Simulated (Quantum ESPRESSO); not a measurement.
# Bands by layer and vacuum level of monolayer T-SnSe2, strain +1 %, part 3 of 4

Aim: the bands that angle-resolved photoemission would see on monolayer T-SnSe2, strain +1 %, and the vacuum level. Spin–orbit coupling is left out of the bands unless a step names it.

Quantum ESPRESSO 7.5; DFT, PBEsol, plane waves, ultrasoft GBRV pseudopotentials, scalar-relativistic.

So far, gap on the k-mesh (eV): step 3 (relaxing the atoms) 0.803.

### Step 4. Self-consistent run

The self-consistent run comes first.

scf.in reads:

```
&control
  calculation = 'scf'
  prefix = 'pes'
  outdir = './tmp'
  pseudo_dir = './pp'
  tprnfor = .true.
/
&system
  ibrav = 0
  nat = 3
  ntyp = 2
  ecutwfc = 40.0
  ecutrho = 200.0
  occupations = 'smearing'
  nbnd = 21
  smearing = 'fd'
  degauss = 0.00147
/
&electrons
  conv_thr = 1.8e-08
  mixing_beta = 0.3
  electron_maxstep = 120
  mixing_mode = 'local-TF'
/
ATOMIC_SPECIES
Se 78.9710 se_pbesol_v1.uspp.F.UPF
Sn 118.7100 sn_pbesol_v1.4.uspp.F.UPF
CELL_PARAMETERS angstrom
 3.849110130 0.000000000 0.000000000
 -1.924555060 3.333425600 0.000000000
 0.000000000 0.000000000 18.055729110
ATOMIC_POSITIONS crystal
Se 0.333333330 0.666666670 0.586721700
Sn 0.000000000 0.000000000 0.500000000
Se 0.666666670 0.333333330 0.413278300
K_POINTS automatic
12 12 1 0 0 0
```

Launch:

```console
> OMP_NUM_THREADS=1 mpirun -n 4 pw.x -nk 4 -in scf.in > scf.out
```

Log:

```text
[banner, memory and clock lines left out]
Program PWSCF v.7.5 starts

          URL

     Message from routine setup:
     using ibrav=0 with symmetry is DISCOURAGED, use correct ibrav instead

     G-vector sticks info

     bravais-lattice index     =            0
     lattice parameter (alat)  =       7.2738  a.u.
     unit-cell volume          =    1563.3735 (a.u.)^3
     number of atoms/cell      =            3
     number of atomic types    =            2
     number of electrons       =        26.00
     number of Kohn-Sham states=           21
     kinetic-energy cutoff     =      40.0000  Ry
     charge density cutoff     =     200.0000  Ry
     scf convergence threshold =      1.8E-08
     mixing beta               =       0.3000
     number of iterations used =            8  local-TF  mixing
     Exchange-correlation= SLA  PW   PSX  PSC
                           (   1   4  10   8   0   0   0)

     celldm(1)=   7.273764  celldm(2)=   0.000000  celldm(3)=   0.000000
     celldm(4)=   0.000000  celldm(5)=   0.000000  celldm(6)=   0.000000

     crystal axes: (cart. coord. in units of alat)
               a(1) = (   1.000000   0.000000   0.000000 )
               a(2) = (  -0.500000   0.866025   0.000000 )
               a(3) = (   0.000000   0.000000   4.690884 )

     reciprocal axes: (cart. coord. in units 2 pi/alat)
               b(1) = (  1.000000  0.577351 -0.000000 )
               b(2) = (  0.000000  1.154701  0.000000 )
               b(3) = (  0.000000 -0.000000  0.213179 )

     PseudoPot. # 1 for Se read from file:
     ./pp/se_pbesol_v1.uspp.F.UPF
     Pseudo is Ultrasoft + core correction, Zval =  6.0
     Generated by new atomic code, or converted to UPF format
     Using radial grid of  877 points,  6 beta functions with:
                l(1) =   0
                l(2) =   0
                l(3) =   1
                l(4) =   1
                l(5) =   2
                l(6) =   2
     Q(r) pseudized with  8 coefficients,  rinner =    1.300   1.300   1.300
                                                       1.300   1.300

     PseudoPot. # 2 for Sn read from file:
     ./pp/sn_pbesol_v1.4.uspp.F.UPF
     Pseudo is Ultrasoft + core correction, Zval = 14.0
     Generated by new atomic code, or converted to UPF format
     Using radial grid of  891 points,  6 beta functions with:
                l(1) =   0
                l(2) =   0
                l(3) =   1
                l(4) =   1
                l(5) =   2
                l(6) =   2
     Q(r) pseudized with  8 coefficients,  rinner =    1.350   1.350   1.350
                                                       1.350   1.350

     atomic species   valence    mass     pseudopotential
     Se                6.00    78.97100     Se( 1.00)
     Sn               14.00   118.71000     Sn( 1.00)

     12 Sym. Ops., with inversion, found

   Cartesian axes

     site n.     atom                  positions (alat units)
         1        Se     tau(   1) = (  -0.0000000   0.5773500   2.7522434  )
         2        Sn     tau(   2) = (   0.0000000   0.0000000   2.3454420  )
         3        Se     tau(   3) = (   0.5000000   0.2886750   1.9386406  )

     number of k points=    19  Fermi-Dirac smearing, width (Ry)=  0.0015
                       cart. coord. in units 2pi/alat
        k(    1) = (   0.0000000   0.0000000   0.0000000), wk =   0.0138889
        k(    2) = (   0.0000000   0.0962251   0.0000000), wk =   0.0833333
        k(    3) = (   0.0000000   0.1924502   0.0000000), wk =   0.0833333
        k(    4) = (   0.0000000   0.2886753   0.0000000), wk =   0.0833333
        k(    5) = (   0.0000000   0.3849004   0.0000000), wk =   0.0833333
        k(    6) = (   0.0000000   0.4811254   0.0000000), wk =   0.0833333
        k(    7) = (   0.0000000  -0.5773505   0.0000000), wk =   0.0416667
        k(    8) = (   0.0833333   0.1443376   0.0000000), wk =   0.0833333
        k(    9) = (   0.0833333   0.2405627   0.0000000), wk =   0.1666667
        k(   10) = (   0.0833333   0.3367878   0.0000000), wk =   0.1666667
        k(   11) = (   0.0833333   0.4330129   0.0000000), wk =   0.1666667
        k(   12) = (   0.0833333   0.5292380   0.0000000), wk =   0.1666667
        k(   13) = (   0.1666667   0.2886753   0.0000000), wk =   0.0833333
        k(   14) = (   0.1666667   0.3849004   0.0000000), wk =   0.1666667
        k(   15) = (   0.1666667   0.4811254   0.0000000), wk =   0.1666667
        k(   16) = (   0.1666667   0.5773505   0.0000000), wk =   0.0833333
        k(   17) = (   0.2500000   0.4330129   0.0000000), wk =   0.0833333
        k(   18) = (   0.2500000   0.5292380   0.0000000), wk =   0.1666667
        k(   19) = (   0.3333333   0.5773505   0.0000000), wk =   0.0277778

     Dense  grid:    74733 G-vectors     FFT dimensions: (  36,  36, 160)

     Smooth grid:    53531 G-vectors     FFT dimensions: (  30,  30, 144)

     Initial potential from superposition of free atoms

     starting charge      24.9998, renormalised to      26.0000

     negative rho (up, down):  2.279E-04 0.000E+00
     Starting wfcs are   17 randomized atomic wfcs +    4 random wfcs

     per-process dynamical memory:    62.2 Mb

     Self-consistent Calculation

     iteration #  1     ecut=    40.00 Ry     beta= 0.30
     Davidson diagonalization with overlap
     ethr =  1.00E-02,  avg # of iterations =  9.5

     negative rho (up, down):  1.036E-04 0.000E+00

     total energy              =    -245.70889992 Ry
     estimated scf accuracy    <       0.47671190 Ry

     iteration #  2     ecut=    40.00 Ry     beta= 0.30
     Davidson diagonalization with overlap
     ethr =  1.83E-03,  avg # of iterations =  1.5

     negative rho (up, down):  6.977E-05 0.000E+00

     total energy              =    -245.51578518 Ry
     estimated scf accuracy    <       0.30776921 Ry

     iteration #  3     ecut=    40.00 Ry     beta= 0.30
     Davidson diagonalization with overlap
     ethr =  1.18E-03,  avg # of iterations =  2.6

     negative rho (up, down):  6.573E-05 0.000E+00

     total energy              =    -245.58765463 Ry
     estimated scf accuracy    <       0.00743715 Ry

     iteration #  4     ecut=    40.00 Ry     beta= 0.30
     Davidson diagonalization with overlap
     ethr =  2.86E-05,  avg # of iterations =  8.4

     negative rho (up, down):  2.934E-04 0.000E+00

     total energy              =    -245.58683882 Ry
     estimated scf accuracy    <       0.00358326 Ry

     iteration #  5     ecut=    40.00 Ry     beta= 0.30
     Davidson diagonalization with overlap
     ethr =  1.38E-05,  avg # of iterations =  3.4

     negative rho (up, down):  3.535E-04 0.000E+00

     total energy              =    -245.58632661 Ry
     estimated scf accuracy    <       0.00181189 Ry

     iteration #  6     ecut=    40.00 Ry     beta= 0.30
     Davidson diagonalization with overlap
     ethr =  6.97E-06,  avg # of iterations =  2.3

     negative rho (up, down):  7.200E-04 0.000E+00

     total energy              =    -245.58678213 Ry
     estimated scf accuracy    <       0.00003439 Ry

     iteration #  7     ecut=    40.00 Ry     beta= 0.30
     Davidson diagonalization with overlap
     ethr =  1.32E-07,  avg # of iterations =  5.6

     negative rho (up, down):  7.682E-04 0.000E+00

     total energy              =    -245.58681331 Ry
     estimated scf accuracy    <       0.00001783 Ry

     iteration #  8     ecut=    40.00 Ry     beta= 0.30
     Davidson diagonalization with overlap
     ethr =  6.86E-08,  avg # of iterations =  2.2

     negative rho (up, down):  6.847E-04 0.000E+00

     total energy              =    -245.58681115 Ry
     estimated scf accuracy    <       0.00000908 Ry

     iteration #  9     ecut=    40.00 Ry     beta= 0.30
     Davidson diagonalization with overlap
     ethr =  3.49E-08,  avg # of iterations =  2.2

     negative rho (up, down):  6.408E-04 0.000E+00

     total energy              =    -245.58681234 Ry
     estimated scf accuracy    <       0.00000515 Ry

     iteration # 10     ecut=    40.00 Ry     beta= 0.30
     Davidson diagonalization with overlap
     ethr =  1.98E-08,  avg # of iterations =  1.3

     negative rho (up, down):  4.058E-04 0.000E+00

     total energy              =    -245.58680967 Ry
     estimated scf accuracy    <       0.00000187 Ry

     iteration # 11     ecut=    40.00 Ry     beta= 0.30
     Davidson diagonalization with overlap
     ethr =  7.20E-09,  avg # of iterations =  4.9

     negative rho (up, down):  3.918E-04 0.000E+00

     total energy              =    -245.58681042 Ry
     estimated scf accuracy    <       0.00000054 Ry

     iteration # 12     ecut=    40.00 Ry     beta= 0.30
     Davidson diagonalization with overlap
     ethr =  2.07E-09,  avg # of iterations =  2.9

     negative rho (up, down):  3.585E-04 0.000E+00

     total energy              =    -245.58681055 Ry
     estimated scf accuracy    <       0.00000010 Ry

     iteration # 13     ecut=    40.00 Ry     beta= 0.30
     Davidson diagonalization with overlap
     ethr =  3.89E-10,  avg # of iterations =  3.0

     negative rho (up, down):  3.583E-04 0.000E+00

     total energy              =    -245.58681058 Ry
     estimated scf accuracy    <       0.00000002 Ry

     iteration # 14     ecut=    40.00 Ry     beta= 0.30
     Davidson diagonalization with overlap
     ethr =  7.27E-11,  avg # of iterations =  3.1

     negative rho (up, down):  3.531E-04 0.000E+00

     End of self-consistent calculation

          k = 0.0000 0.0000 0.0000 (  6711 PWs)   bands (ev):

   -22.9640 -22.9640 -22.9288 -22.9173 -22.9173 -15.4446 -14.0631  -7.4623
    -2.9262  -2.4470  -2.4470  -2.0428  -2.0428  -0.3992   1.0086   2.6113
     2.6113   3.6781   3.9199   4.7205   6.0438

          k = 0.0000 0.0962 0.0000 (  6729 PWs)   bands (ev):

   -22.9668 -22.9616 -22.9271 -22.9190 -22.9171 -15.3787 -14.0175  -7.4848
    -3.0961  -2.8891  -2.6913  -2.4048  -1.9641   0.0035   1.4644   2.4665
     2.7796   3.8303   3.9749   4.8744   5.8774

          k = 0.0000 0.1925 0.0000 (  6685 PWs)   bands (ev):

   -22.9751 -22.9556 -22.9249 -22.9199 -22.9157 -15.1856 -13.8914  -7.5913
    -4.1446  -3.1615  -3.1282  -2.7816  -1.9477   0.2902   1.8455   2.9612
     3.1822   4.0730   4.2311   5.2029   5.4041

          k = 0.0000 0.2887 0.0000 (  6683 PWs)   bands (ev):

   -22.9876 -22.9493 -22.9295 -22.9125 -22.9120 -14.8818 -13.7197  -7.8753
    -5.0589  -3.7931  -3.5627  -2.6685  -2.0271  -0.0995   2.1249   3.5755
     3.5848   4.2876   4.7725   5.0411   5.7046

          k = 0.0000 0.3849 0.0000 (  6667 PWs)   bands (ev):

   -23.0007 -22.9456 -22.9342 -22.9055 -22.9042 -14.5040 -13.5638  -8.3417
    -5.7262  -4.1274  -3.9142  -2.5766  -2.1362  -0.6320   2.2183   3.5396
     3.8139   4.4424   5.0544   5.5621   6.1586

          k = 0.0000 0.4811 0.0000 (  6668 PWs)   bands (ev):

   -23.0105 -22.9444 -22.9375 -22.8994 -22.8982 -14.1289 -13.5003  -8.7854
    -6.1583  -4.1870  -4.1394  -2.5560  -2.2215  -1.0121   2.1628   3.4841
     3.8880   4.0613   5.7883   6.3213   6.8740

          k = 0.0000-0.5774 0.0000 (  6692 PWs)   bands (ev):

   -23.0141 -22.9441 -22.9386 -22.8969 -22.8959 -13.9334 -13.5227  -8.9655
    -6.3139  -4.2167  -4.1674  -2.5704  -2.2530  -1.1426   2.1229   3.6218
     3.7285   3.8996   6.7093   6.7566   6.9785

          k = 0.0833 0.1443 0.0000 (  6711 PWs)   bands (ev):

   -22.9718 -22.9581 -22.9238 -22.9216 -22.9160 -15.2491 -13.9315  -7.5487
    -3.6724  -3.5201  -2.8687  -2.3683  -2.1910   0.3252   1.9997   2.4003
     3.1681   4.0733   4.0865   5.1357   5.5139

          k = 0.0833 0.2406 0.0000 (  6666 PWs)   bands (ev):

[...]
3.5494   4.3041   4.5246   5.1818   5.5701

          k = 0.0833 0.3368 0.0000 (  6675 PWs)   bands (ev):

[...]
3.6870   4.5085   4.9826   5.3331   5.9648

          k = 0.0833 0.4330 0.0000 (  6670 PWs)   bands (ev):

[...]
3.7544   4.3715   5.4766   6.0151   6.5385

          k = 0.0833 0.5292 0.0000 (  6675 PWs)   bands (ev):

[...]
3.7152   4.0045   6.3107   6.8053   7.2714

          k = 0.1667 0.2887 0.0000 (  6671 PWs)   bands (ev):

[...]
3.6765   4.6138   4.9233   5.4173   5.7641

          k = 0.1667 0.3849 0.0000 (  6692 PWs)   bands (ev):

[...]
3.9319   4.7373   5.3824   5.8035   6.0743

          k = 0.1667 0.4811 0.0000 (  6675 PWs)   bands (ev):

[...]
3.9729   4.5454   6.0423   6.5531   6.9281

          k = 0.1667 0.5774 0.0000 (  6700 PWs)   bands (ev):

   -23.0028 -22.9556 -22.9315 -22.9031 -22.8972 -13.8112 -13.4882  -9.0073
    -6.0850  -5.0444  -4.4438  -2.7583  -2.5338  -0.3292   3.2297   3.3980
     3.8783   4.4055   6.8924   6.9018   7.1761

          k = 0.2500 0.4330 0.0000 (  6659 PWs)   bands (ev):

   -22.9942 -22.9607 -22.9259 -22.9133 -22.8962 -14.0163 -13.4407  -8.8060
    -5.7935  -5.2668  -4.3763  -3.0760  -2.3604   0.0652   2.9439   3.7607
     4.2645   5.4313   5.4979   6.0561   6.5582

          k = 0.2500 0.5292 0.0000 (  6668 PWs)   bands (ev):

   -22.9919 -22.9664 -22.9239 -22.9101 -22.8978 -13.7394 -13.4654  -9.0339
    -5.8217  -5.4278  -4.7994  -2.8916  -2.5191  -0.0370   3.2137   3.6177
     4.4454   5.3342   6.4932   6.6881   6.9599

          k = 0.3333 0.5774 0.0000 (  6675 PWs)   bands (ev):

   -22.9796 -22.9796 -22.9159 -22.9159 -22.8993 -13.5536 -13.5536  -9.1051
    -5.5861  -5.5861  -5.1851  -2.7040  -2.7040  -0.0175   3.4540   3.4540
     4.7228   6.0822   6.7064   6.7064   6.8438

     the Fermi energy is    -1.5335 ev

!    total energy              =    -245.58681061 Ry
     estimated scf accuracy    <          5.3E-09 Ry
     smearing contrib. (-TS)   =      -0.00000000 Ry
     internal energy E=F+TS    =    -245.58681061 Ry

     The total energy is F=E-TS. E is the sum of the following terms:
     one-electron contribution =    -687.50411786 Ry
     hartree contribution      =     350.77459427 Ry
     xc contribution           =    -101.38667661 Ry
     ewald contribution        =     192.52938959 Ry

     convergence has been achieved in  14 iterations

     negative rho (up, down):  3.531E-04 0.000E+00

     Forces acting on atoms (cartesian axes, Ry/au):

     atom    1 type  1   force =     0.00000000   -0.00000000    0.00218430
     atom    2 type  2   force =     0.00000000   -0.00000000    0.00000000
     atom    3 type  1   force =     0.00000000   -0.00000000   -0.00218430

     Total force =     0.003089     Total SCF correction =     0.000090

     XML data file, charge density, pseudopotentials, collected wavefunctions

                                        0.00s GPU  (     337 calls)
```

Run time: 25 s. Hardware: 4 MPI ranks of Arm Neoverse V2, shared host.

This step gave:

```yaml
free_energy: -3341.3788 eV
fermi_energy: -1.533 eV
gap_on_the_k_mesh: 0.8051 eV
```

### Step 5. Planar potential and vacuum level

pp.x writes the bare plus Hartree potential and average.x takes its planar mean, whose flat part in the vacuum is the vacuum level.

pp.in reads:

```
&inputpp
  prefix = 'pes'
  outdir = './tmp'
  filplot = 'v.dat'
  plot_num = 11
/
```

average.in reads:

```
1
v.dat
1.0
400
3
3.779
```

Launch:

```console
> OMP_NUM_THREADS=1 pp.x -in pp.in > pp.out
> OMP_NUM_THREADS=1 average.x < average.in > average.out
```

Log:

```text
[banner, memory and clock lines left out]
Program POST-PROC v.7.5 starts

          URL

     ./tmp/pes.save/

     IMPORTANT: XC functional enforced from input :
     Exchange-correlation= PBESOL
                           (   1   4  10   8   0   0   0)
     Any further DFT definition will be discarded
     Please, verify this is what you really want

     G-vector sticks info

     negative rho (up, down):  3.531E-04 0.000E+00

     Calling punch_plot, plot_num =  11
     Writing data to file  v.dat
     Message from routine chdens:
     namelist plot not found or invalid, exiting
```

Wall time 1.9 s (1 MPI rank).

This step gave:

| Item | Value |
| --- | --- |
| ionisation potential, upper face | 6.114 eV |
| upper vacuum level less the lowest empty level (Kohn–Sham affinity) | 5.309 eV |
| ionisation potential, lower face | 6.114 eV |

From the valence-band maximum. Table of planar mean, electrostatic potential by z:

| z (Å) | planar mean, electrostatic potential (eV) |
| --- | --- |
| 0 | 6.11 |
| 1 | 6.11 |
| 2 | 6.11 |
| 3 | 6.11 |
| 4 | 6.11 |
| 5 | 6.09 |
| 6 | 5.59 |
| 7 | -3.59 |
| 8 | -5.10 |
| 9 | -10.8 |
| 10 | -4.54 |
| 11 | -4.79 |
| 12 | 5.49 |
| 13 | 6.08 |
| 14 | 6.11 |
| 15 | 6.11 |
| 16 | 6.11 |
| 17 | 6.11 |
| 18 | 6.11 |

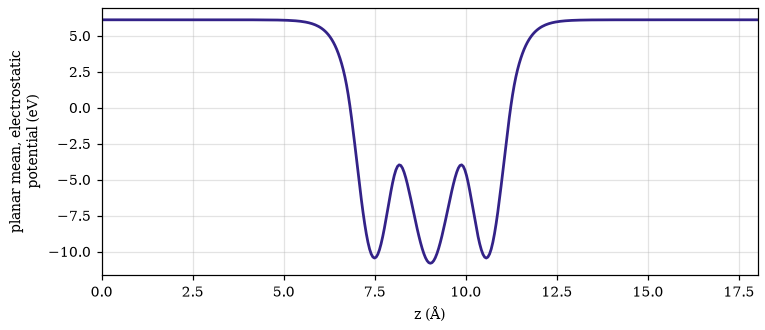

Planar mean, electrostatic potential, plotted against z.

(Part 3 of 4 ends here.)

[Logs are printed without paths, hosts, clocks, repeated set-up lines and the standing remarks that a program may print on its own settings, such as how far it seeks lower states.]

[Hosts, paths, dates, database ids (printed as entryN), source tags and the programs' standing remarks are cut or masked in the printed files.]

[Maps of the electrostatic potential energy from the unnamed code leave out the sawtooth potential of an applied field or a dipole correction, so their vacuum need not be flat; work functions include it.]
